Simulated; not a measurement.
## MgO (Periclase, Fm-3m) under biaxial strain in the (001) plane

Aim: how do the optical modes of MgO (Periclase, Fm-3m) shift and split under this strain?

Method: DFT PBEsol, scalar-relativistic, plane waves, PAW; PAW set soft_1.

The database entry behind the starting cell differs from later determinations by our own check (about 0.1 % long), so it need not match the best structure at ambient conditions.

### Step 1. The starting structure

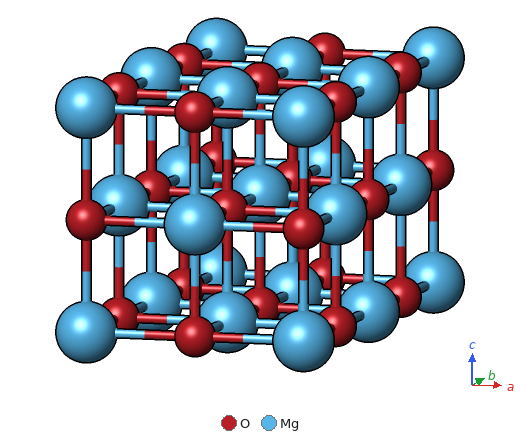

The starting structure, seen slightly off an axis (oxygen red, magnesium blue). 1×2×1 cells are drawn. This picture shows the conventional cell, with its axes. Some periodic images of atoms are drawn too.

### Step 2. Bringing the structure to rest

Harmonic phonons are second derivatives at a point where the forces vanish, and they are wanted at zero stress, so atoms and cell are relaxed first.

Contents of input.yaml:

```yaml
crystal:
  lattice:
    - [0.0, 2.1085, 2.1085]
    - [2.1085, 0.0, 2.1085]
    - [2.1085, 2.1085, 0.0]
  atoms:
    - { symbol: O, position: [0.5, 0.5, 0.5] }
    - { symbol: Mg, position: [0.0, 0.0, 0.0] }
kpoints:
  mp_grid: { grid: [10, 10, 10] }
hamiltonian:
  xc: pbesol
  pseudopotentials: { kind: paw, paw: { folder: soft_1 }, xc_functional: pbe }
scf:
  occupations: { method: gaussian, width: 0.02 }
output:
  forces: true
  stress: true
  eigenvalues: true
  write_density: true
  write_potential: true
  elf: true
  volumetric_format: npy
relax:
  adjacent_minimum: "off"
  f_tol: 0.005
  max_steps: 80
  cell: { stress_tol: 0.05 }
```

Run with:

```
$ dft run input.yaml --threads 4 --pin off --max-ram 10240MiB --backend cpu --events-out ev --progress --plain --runs-dir out
```

Numbers of over 12 decimals in the logs are rounded to 6 here.

The program printed:

```text
Engine: dft, aarch64-unknown-linux-gnu
Pseudopotentials: kind: paw
Pseudopotential: O, paw, valence charge 6, recommended cutoff 420 eV (normal), soft_1/O.paw
Pseudopotential: Mg, paw, valence charge 10, recommended cutoff 420 eV (normal), soft_1/Mg.paw
Functional definition: PBEsol
  exchange = pbesol_x
  correlation = pbesol_c
Crystal: 2 atoms, lattice volume = 18.748 Å³
Basis set: ecut = 420 eV, 339 PW (Γ), exchange–correlation on 40×40×40 points (8 copies of the dense FFT grid, shifted against one another)
Bands: 12, of which v1, the nominal top of the filled ones, is band 8 counted from 1 (7 counted from 0)
Symmetry: 48 space group operations
Space group: Fm-3m (ITA 225), of the structure as read, at distance tolerance 2.7e-5 Å
k-points: 47 of 1000
Non-local potential: O, projectors of the file, l = 0: 2, l = 1: 2, l = 2: 1
Non-local potential: Mg, projectors of the file, l = 0: 3, l = 1: 2, l = 2: 1
PAW form: soft (Blöchl's): semilocal exchange-correlation on the pseudo side does not see the compensation charge
PAW frozen core: O, regenerated for the run's functional, and the local potential with it (the file was generated under x = pbe(κ = 0.804, μ = 0.219515), c = pbe(β = 0.066725))
PAW frozen core: Mg, regenerated for the run's functional, and the local potential with it (the file was generated under x = pbe(κ = 0.804, μ = 0.219515), c = pbe(β = 0.066725))
PAW one-centre angular grid: O, 110 points (default); XC on 64 Gauss nodes
PAW one-centre angular grid: Mg, 110 points (default); XC on 64 Gauss nodes
Initial density: superposition of atomic densities (chi_scale 0.1, normalization cell, long waves kept (reshape's long-wave potential 0.00 eV rms))
Initial wavefunctions: pseudopotential atomic-orbital guess
Functional: x = pbesol(κ = 0.804, μ = 0.123457), c = pbesol(β = 0.046)
SCF iter   1: F=—  HF=-2475.877999 eV  |F-HF|=—  |Δ(HF+E_count)|=         —  Δρ=7.13e-2  dr2=4.75e-1  ethr=3.10e-3  ⟨swp⟩=6.0  Hψ=3431  notcnv=0
preconditioner: auto → none  [insulator: Δε(μ)=4.249 eV  Ē_g=18.141 eV  σ=0.020 eV  W_gap=1.00  n_scr=8 (ndim 8)  ℏωp=24.3 eV  f_vac=0.000  D(μ)=0.00/eV (n_scr^D=0)  ε∞_Penn≈2.8]
SCF iter   2: F=—  HF=-2475.836635 eV  |F-HF|=—  |Δ(HF+E_count)|=   4.14e-2  Δρ=2.70e-2  dr2=7.78e-2  ethr=2.97e-3  ⟨swp⟩=2.7  Hψ=1238  notcnv=0
SCF iter   3: F=—  HF=-2475.871802 eV  |F-HF|=—  |Δ(HF+E_count)|=   3.52e-2  Δρ=5.01e-3  dr2=3.49e-3  ethr=4.86e-4  ⟨swp⟩=2.6  Hψ=1011  notcnv=0
SCF iter   4: F=—  HF=-2475.874229 eV  |F-HF|=—  |Δ(HF+E_count)|=   2.43e-3  Δρ=4.04e-4  dr2=1.94e-5  ethr=2.18e-5  ⟨swp⟩=2.2  Hψ=1068  notcnv=0
SCF iter   5: F=—  HF=-2475.874204 eV  |F-HF|=—  |Δ(HF+E_count)|=   2.50e-5  Δρ=9.90e-5  dr2=1.16e-6  ethr=1.21e-7  ⟨swp⟩=2.1  Hψ=936  notcnv=0
SCF iter   6: F=-2475.874204 eV  HF=-2475.874204 eV  |F-HF|=2.09e-9  |Δ(HF+E_count)|=   3.25e-7  Δρ=7.16e-6  dr2=2.28e-9  ethr=6.25e-10  ⟨swp⟩=9.6  Hψ=4095  notcnv=0
SCF 1 converged in 6 iterations: F = -2475.874204 eV  dr2 = 2.28e-9
  greatest PAW one-centre occupation: 1.000 electrons in one spin orbital (limit 2), on the Mg atom at site 1 (counted from 0), in its partial waves of l = 0
relax step   1: F+E_penalty+E_count = -2475.87420394 eV  Δ(F+E_penalty+E_count) = +0.000e0 eV  max|allowed force component| = 8.119e-30 eV/Å  Δτ_max = 0.0000 Å  P = -0.234 GPa  Ω = 18.748 Å³  (6 SCF iters, dr2 threshold 1.00e-7 eV, accepted)
Crystal: 2 atoms, lattice volume = 18.736 Å³
Initial density: handed on by an earlier stage of this run
Initial wavefunctions: those handed on with the density
iter 1 solved again at ethr=4.08e-9 eV; its pass at ethr=3.10e-3 eV (dr2=6.52e-7 eV) is discarded
SCF iter   1: F=—  HF=-2475.874266 eV  |F-HF|=—  |Δ(HF+E_count)|=         —  Δρ=6.86e-5  dr2=6.04e-7  ethr=4.08e-9  ⟨swp⟩=2.2  Hψ=3932  notcnv=0
preconditioner: auto → none  [insulator: Δε(μ)=4.613 eV  Ē_g=18.362 eV  σ=0.020 eV  W_gap=1.00  n_scr=8 (ndim 8)  ℏωp=24.3 eV  f_vac=0.000  D(μ)=0.00/eV (n_scr^D=0)  ε∞_Penn≈2.7]
iter 2 did not close the SCF: its close was put off for the readings that it lacked (scf_convergence_deferred on its scf_iter line)
SCF iter   2: F=-2475.874246 eV  HF=-2475.874246 eV  |F-HF|=2.07e-8  |Δ(HF+E_count)|=   1.93e-5  Δρ=2.33e-5  dr2=6.73e-8  ethr=3.78e-9  ⟨swp⟩=2.6  Hψ=808  notcnv=0
iter 3 did not close the SCF: its close was put off for the readings that it lacked (scf_convergence_deferred on its scf_iter line)
SCF iter   3: F=-2475.874246 eV  HF=-2475.874246 eV  |F-HF|=6.15e-10  |Δ(HF+E_count)|=   1.38e-9  Δρ=4.00e-6  dr2=1.64e-9  ethr=4.21e-10  ⟨swp⟩=2.1  Hψ=714  notcnv=0
iter 4 did not close the SCF: its close was put off for the readings that it lacked (scf_convergence_deferred on its scf_iter line)
SCF iter   4: F=-2475.874246 eV  HF=-2475.874246 eV  |F-HF|=6.37e-12  |Δ(HF+E_count)|=  8.63e-10  Δρ=3.43e-7  dr2=2.09e-11  ethr=1.02e-11  ⟨swp⟩=2.3  Hψ=746  notcnv=0
iter 5 did not close the SCF: its close was put off for the readings that it lacked (scf_convergence_deferred on its scf_iter line)
SCF iter   5: F=-2475.874246 eV  HF=-2475.874246 eV  |F-HF|=4.55e-13  |Δ(HF+E_count)|=  1.36e-12  Δρ=1.03e-7  dr2=6.03e-13  ethr=1.00e-12  ⟨swp⟩=1.0  Hψ=564  notcnv=0
SCF iter   6: F=-2475.874246 eV  HF=-2475.874246 eV  |F-HF|=9.09e-13  |Δ(HF+E_count)|=  4.55e-13  Δρ=6.52e-9  dr2=2.98e-15  ethr=1.00e-12  ⟨swp⟩=3.5  Hψ=2127  notcnv=0
SCF 2 converged in 6 iterations: F = -2475.874246 eV  dr2 = 2.98e-15
relax step   2: F+E_penalty+E_count = -2475.87424650 eV  Δ(F+E_penalty+E_count) = -4.256e-5 eV  max|allowed force component| = 8.562e-30 eV/Å  Δτ_max = 0.0000 Å  P = -0.133 GPa  Ω = 18.736 Å³  energy of the carried Pulay correction = +2.916e-5 eV  (6 SCF iters, dr2 threshold 1.37e-7 eV, accepted)
Crystal: 2 atoms, lattice volume = 18.721 Å³
iter 1 solved again at ethr=6.92e-9 eV; its pass at ethr=3.10e-3 eV (dr2=1.11e-6 eV) is discarded
SCF iter   1: F=—  HF=-2475.874311 eV  |F-HF|=—  |Δ(HF+E_count)|=         —  Δρ=8.79e-5  dr2=1.05e-6  ethr=6.92e-9  ⟨swp⟩=2.2  Hψ=3931  notcnv=0
preconditioner: auto → none  [insulator: Δε(μ)=4.621 eV  Ē_g=18.371 eV  σ=0.020 eV  W_gap=1.00  n_scr=8 (ndim 8)  ℏωp=24.3 eV  f_vac=0.000  D(μ)=0.00/eV (n_scr^D=0)  ε∞_Penn≈2.7]
SCF iter   2: F=—  HF=-2475.874291 eV  |F-HF|=—  |Δ(HF+E_count)|=   1.95e-5  Δρ=2.94e-5  dr2=1.19e-7  ethr=6.53e-9  ⟨swp⟩=2.7  Hψ=855  notcnv=0
iter 3 did not close the SCF: its close was put off for the readings that it lacked (scf_convergence_deferred on its scf_iter line)
SCF iter   3: F=-2475.874291 eV  HF=-2475.874291 eV  |F-HF|=9.35e-10  |Δ(HF+E_count)|=  6.32e-10  Δρ=5.41e-6  dr2=3.08e-9  ethr=7.42e-10  ⟨swp⟩=2.1  Hψ=704  notcnv=0
iter 4 did not close the SCF: its close was put off for the readings that it lacked (scf_convergence_deferred on its scf_iter line)
SCF iter   4: F=-2475.874291 eV  HF=-2475.874291 eV  |F-HF|=1.82e-12  |Δ(HF+E_count)|=   1.36e-9  Δρ=3.92e-7  dr2=2.00e-11  ethr=1.93e-11  ⟨swp⟩=2.2  Hψ=718  notcnv=0
iter 5 did not close the SCF: its close was put off for the readings that it lacked (scf_convergence_deferred on its scf_iter line)
SCF iter   5: F=-2475.874291 eV  HF=-2475.874291 eV  |F-HF|=9.09e-13  |Δ(HF+E_count)|=  4.09e-12  Δρ=3.74e-8  dr2=1.29e-13  ethr=1.00e-12  ⟨swp⟩=1.1  Hψ=568  notcnv=0
SCF iter   6: F=-2475.874291 eV  HF=-2475.874291 eV  |F-HF|=4.55e-13  |Δ(HF+E_count)|=  4.55e-13  Δρ=1.37e-8  dr2=1.57e-14  ethr=1.00e-12  ⟨swp⟩=3.5  Hψ=2113  notcnv=0
SCF 3 converged in 6 iterations: F = -2475.874291 eV  dr2 = 1.57e-14
relax step   3: F+E_penalty+E_count = -2475.87429139 eV  Δ(F+E_penalty+E_count) = -4.489e-5 eV  max|allowed force component| = 7.995e-30 eV/Å  Δτ_max = 0.0000 Å  P = +0.000 GPa  Ω = 18.721 Å³  energy of the carried Pulay correction = +6.765e-5 eV  (6 SCF iters, accepted)
Initial wavefunctions: pseudopotential atomic-orbital guess (no wavefunctions were taken with the density)
iter 1 solved again at ethr=1.16e-7 eV; its pass at ethr=3.10e-3 eV (dr2=1.85e-5 eV) is discarded
SCF iter   1: F=—  HF=-2475.874221 eV  |F-HF|=—  |Δ(HF+E_count)|=         —  Δρ=1.36e-5  dr2=4.83e-9  ethr=1.16e-7  ⟨swp⟩=3.4  Hψ=5120  notcnv=0
eigensolver tolerance schedule: the retry pair's looser diagonalisation over-reported the residual by 3837.88 of it (diagonalisation noise at 0.17 of the residual, at the tolerance the schedule requests for it); recorded, not acted on — ethr = c·dr2/N_el stays at c = 1.0e-1
preconditioner: auto → none  [insulator: Δε(μ)=4.620 eV  Ē_g=18.371 eV  σ=0.020 eV  W_gap=1.00  n_scr=8 (ndim 8)  ℏωp=24.3 eV  f_vac=0.000  D(μ)=0.00/eV (n_scr^D=0)  ε∞_Penn≈2.7]
SCF iter   2: F=—  HF=-2475.874201 eV  |F-HF|=—  |Δ(HF+E_count)|=   1.98e-5  Δρ=6.46e-6  dr2=9.36e-10  ethr=3.02e-11  ⟨swp⟩=2.8  Hψ=1077  notcnv=0
SCF iter   3: F=—  HF=-2475.874201 eV  |F-HF|=—  |Δ(HF+E_count)|=   1.68e-9  Δρ=9.78e-7  dr2=2.40e-11  ethr=5.85e-12  ⟨swp⟩=2.0  Hψ=752  notcnv=0
iter 4 did not close the SCF: its close was put off for the readings that it lacked (scf_convergence_deferred on its scf_iter line)
SCF iter   4: F=-2475.874201 eV  HF=-2475.874201 eV  |F-HF|=1.36e-12  |Δ(HF+E_count)|=  4.18e-11  Δρ=1.27e-7  dr2=4.45e-13  ethr=1.00e-12  ⟨swp⟩=1.5  Hψ=639  notcnv=0
iter 5 did not close the SCF: its close was put off for the readings that it lacked (scf_convergence_deferred on its scf_iter line)
SCF iter   5: F=-2475.874201 eV  HF=-2475.874201 eV  |F-HF|=0.00e0  |Δ(HF+E_count)|=  2.27e-12  Δρ=4.66e-8  dr2=6.65e-14  ethr=1.00e-12  ⟨swp⟩=1.0  Hψ=564  notcnv=0
iter 6 did not close the SCF: its close was put off for the readings that it lacked (scf_convergence_deferred on its scf_iter line)
SCF iter   6: F=-2475.874201 eV  HF=-2475.874201 eV  |F-HF|=4.55e-13  |Δ(HF+E_count)|=  4.55e-13  Δρ=5.07e-9  dr2=1.55e-15  ethr=1.00e-12  ⟨swp⟩=1.0  Hψ=564  notcnv=0
iter 7 did not close the SCF: its close was put off for the readings that it lacked (scf_convergence_deferred on its scf_iter line)
SCF iter   7: F=-2475.874201 eV  HF=-2475.874201 eV  |F-HF|=9.09e-13  |Δ(HF+E_count)|=  4.55e-13  Δρ=2.65e-10  dr2=4.87e-18  ethr=1.00e-12  ⟨swp⟩=1.0  Hψ=564  notcnv=0
SCF iter   8: F=-2475.874201 eV  HF=-2475.874201 eV  |F-HF|=0.00e0  |Δ(HF+E_count)|=  4.55e-13  Δρ=3.33e-10  dr2=6.94e-18  ethr=1.00e-12  ⟨swp⟩=2.0  Hψ=1558  notcnv=0
SCF 4 converged in 8 iterations: F = -2475.874201 eV  dr2 = 6.94e-18
relax step   4: F+E_penalty+E_count = -2475.87420073 eV  Δ(F+E_penalty+E_count) = +9.065e-5 eV  max|allowed force component| = 8.152e-30 eV/Å  Δτ_max = 0.0000 Å  P = -0.008 GPa  Ω = 18.721 Å³  stress off target by 8.06e-3 GPa  SCF on the basis re-selected at this cell (its energy is not comparable with the rows above)  (8 SCF iters)
basis re-selected at this cell: Δ(F+E_penalty+E_count) = +9.065e-5 eV, ΔP = -0.008 GPa vs the last step (what re-selecting the basis moved, of the pressure what is left beyond the Pulay correction that the steps carried, after the strain that the cell walked since its last selection, with what the two solves' SCF thresholds leave and, on support functions, any second-order correction that the steps lacked; it is no m [...]
SCF converged after 8 iterations
Free energy (F): -2475.874201 eV
Harris-Foulkes:  -2475.874201 eV  (|F-HF|=0.00e0)
Internal energy: -2475.874201 eV  (E = F + TS)
E sigma→0 (E₀):  -2475.874201 eV
Fermi energy:    10.218994 eV
--- Per-component energies (eV) ---
  E_band       = -293.710497
  E_kinetic    = 242.684174
  E_local      = -1692.758961  (includes V_loc(G=0)·N_el)
  E_nonlocal   = 247.638913
  E_hartree    = 560.583728
  E_xc         = -99.357432
  E_vxc        = -127.982448  (∫ρ·V_xc dr)
  E_paw        = -446.281283  (= ΣΔE_a)
  E_vpaw       = -84.460363  (= ΣTr[D̂ρ^β])
  E_aug_tail   = 0.000732  (compensation charges beyond the density's cutoff)
  E_ewald      = -1288.478222
  E_core_change = 0.094150  (= ΣΔE_core)
  E_smearing   = -0.000000  (= −TS)
  E_closure    = 0.000000  (closes the sum)
  Σ components = -2475.874201   (vs F -2475.874201, Δ=0.00e0)
--- Forces (eV/Å), atoms counted from 1 ---
  atom   1  O      0.00000000    -0.00000000     0.00000000
  atom   2  Mg    -0.00000000     0.00000000     0.00000000
  max |Σ_I F_I| component: 1.63e-29 eV/Å
--- Stress (GPa, compression-positive) ---
       -0.008064      -0.000000      -0.000000
       -0.000000      -0.008064      -0.000000
       -0.000000      -0.000000      -0.008064
  P = ⅓ Tr σ = -0.0081 GPa (-0.081 kbar)
--- Band table (eV; the first three rows and the last of 47) ---
  k-point 0: bands = [... 4 lower, -9.2709, 7.9088, 7.9088, 7.9088, 12.5291, 23.5484, 23.5484, 23.5484]
  k-point 1: bands = [... 4 lower, -9.1599, 7.2477, 7.8411, 7.8411, 13.1625, 22.2774, 23.7860, 23.7860]
  k-point 2: bands = [... 4 lower, -8.8550, 5.9154, 7.6697, 7.6697, 14.3548, 20.7658, 24.2699, 24.2699]
  k-point 46: bands = [... 4 lower, -7.6442, 4.5521, 5.3632, 6.1644, 18.7521, 19.6342, 19.9395, 23.6952]
--- Relaxed structure (3 steps of the walk, 3 accepted, 1 SCFs on fresh bases) ---
  F+E_penalty+E_count = -2475.87420073 eV   max|allowed force component| = 8.152e-30 eV/Å   (the final SCF, on the basis selected at the relaxed cell)
  cell:  # Å, volume = 18.7207 Å³
    - [0, 2.107483, 2.107483]
    - [2.107483, 0, 2.107483]
    - [2.107483, 2.107483, 0]
  atoms:
    - { symbol: O, position: [0.5, 0.5, 0.5] }
    - { symbol: Mg, position: [0, 0, 0] }
```

Elapsed: 1.4 s, on 4 threads of Arm Neoverse V1, shared host; peak memory 0.27 GiB.

Little changed from the start: no atom moved by 0.005 Å and no cell edge by 0.1 %.

This step gave:

```yaml
pressure: -0.008064 GPa
gap_on_the_k_mesh: 4.620 eV
volume_per_atom: 9.360 Å³
```

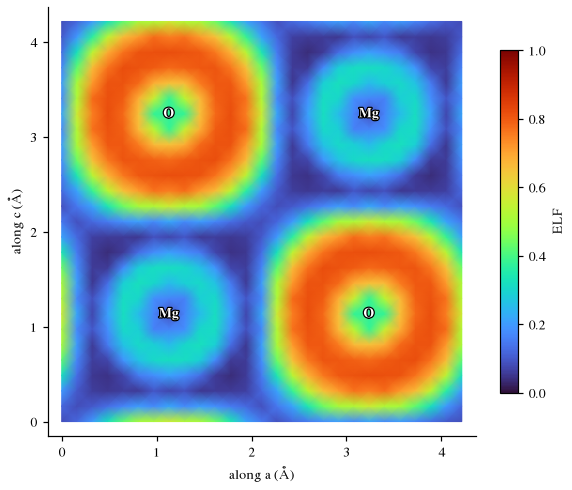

ELF in the ac plane of the conventional cell at fractional y = 0.000, with atoms of O and Mg within 0.2 Å of it. It is the smooth field of the valence electrons, not physical close to the nuclei. The map starts off the cell's origin, so that atoms lie inside it.

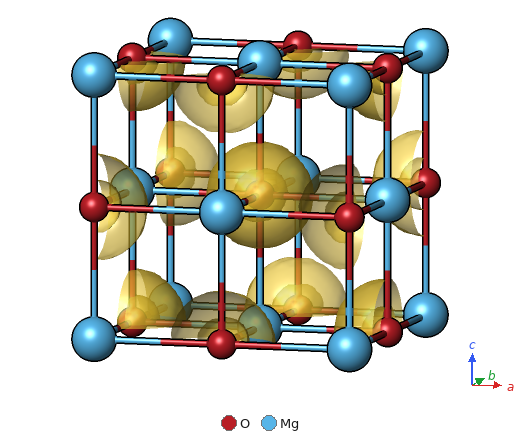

Surface of ELF = 0.74.

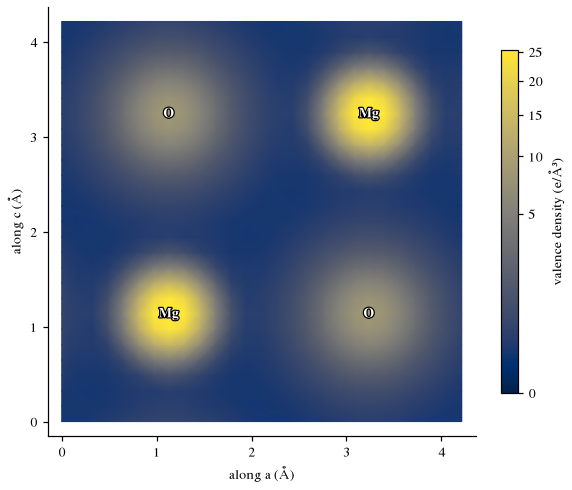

Valence density in the ac plane of the conventional cell at fractional y = 0.000, with atoms of O and Mg within 0.2 Å of it. It is the smooth field of the valence electrons, not physical close to the nuclei. The map starts off the cell's origin, so that atoms lie inside it. The colour scale is stretched toward low values.

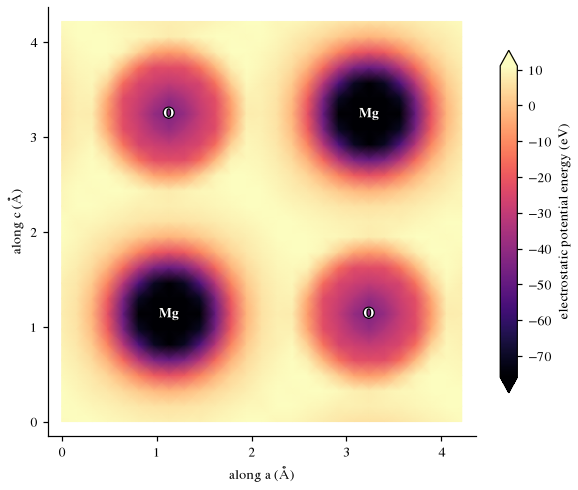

Electrostatic potential energy in the ac plane of the conventional cell at fractional y = 0.000, with atoms of O and Mg within 0.2 Å of it. With pseudopotentials it is smooth inside the atoms' cores, unlike the true potential. The map starts off the cell's origin, so that atoms lie inside it.

In this step the volume went from 9.37 to 9.36 Å³/atom.

### Step 3. Tight relaxation

Phonons need small forces and stress, so the relaxation is finished with tight tolerances on 12×12×12 k points.

Contents of input.yaml:

```yaml
crystal:
  lattice:
    - [0.0, 2.1074832132, 2.1074832132]
    - [2.1074832132, 0.0, 2.1074832132]
    - [2.1074832132, 2.1074832132, 0.0]
  atoms:
    - { symbol: O, position: [0.5, 0.5, 0.5] }
    - { symbol: Mg, position: [0.0, 0.0, 0.0] }
kpoints:
  mp_grid: { grid: [12, 12, 12] }
hamiltonian:
  xc: pbesol
  pseudopotentials: { kind: paw, paw: { folder: soft_1 }, xc_functional: pbe }
scf:
  occupations: { method: fixed }
output:
  forces: true
  stress: true
  eigenvalues: true
relax:
  adjacent_minimum: "off"
  f_tol: 0.001
  max_steps: 60
  cell: { stress_tol: 0.01 }
```

The program printed:

```text
[...]
Crystal: 2 atoms, lattice volume = 18.721 Å³
Basis set: ecut = 420 eV, 339 PW (Γ), exchange–correlation on 40×40×40 points (8 copies of the dense FFT grid, shifted against one another)
Bands: 12, of which v1, the nominal top of the filled ones, is band 8 counted from 1 (7 counted from 0)
Symmetry: 48 space group operations
[...]
k-points: 72 of 1728
[...]
k-point 71: bands = [... 4 lower, -7.6378, 4.9361, 4.9361, 6.1251, 19.3973, 19.3973, 19.9585, 23.2874]
--- Relaxed structure (1 steps of the walk, 1 accepted, 1 SCFs on fresh bases) ---
[...]
cell:  # Å, volume = 18.7207 Å³
    - [0.0, 2.1074832132, 2.1074832132]
    - [2.1074832132, 0.0, 2.1074832132]
    - [2.1074832132, 2.1074832132, 0.0]
  atoms:
    - { symbol: O, position: [0.5, 0.5, 0.5] }
    - { symbol: Mg, position: [0.0, 0.0, 0.0] }
[key lines of the parts left out:]
SCF converged after 6 iterations
Free energy (F): -2475.874240 eV
Fermi energy:    7.908775 eV
P = ⅓ Tr σ = -0.0054 GPa (-0.054 kbar)
```

It took 0.98 s on 4 threads; peak memory 0.27 GiB.

Little changed from the start: no atom moved by 0.005 Å and no cell edge by 0.1 %.

This step gave:

| Quantity | Value |
| --- | --- |
| pressure | -0.005360 GPa |

The forces vanish by symmetry and the pressure is -0.005 GPa, within the tolerances set. The cell now holds 9.36 Å³/atom.

[end of part 1 of 3]

[Logs are printed without paths, hosts, clocks, repeated set-up lines and the standing remarks that a program may print on its own settings, such as how far it seeks lower states.]

[Hosts, paths, dates, database ids (printed as entryN), source tags and the programs' standing remarks are cut or masked in the printed files.]
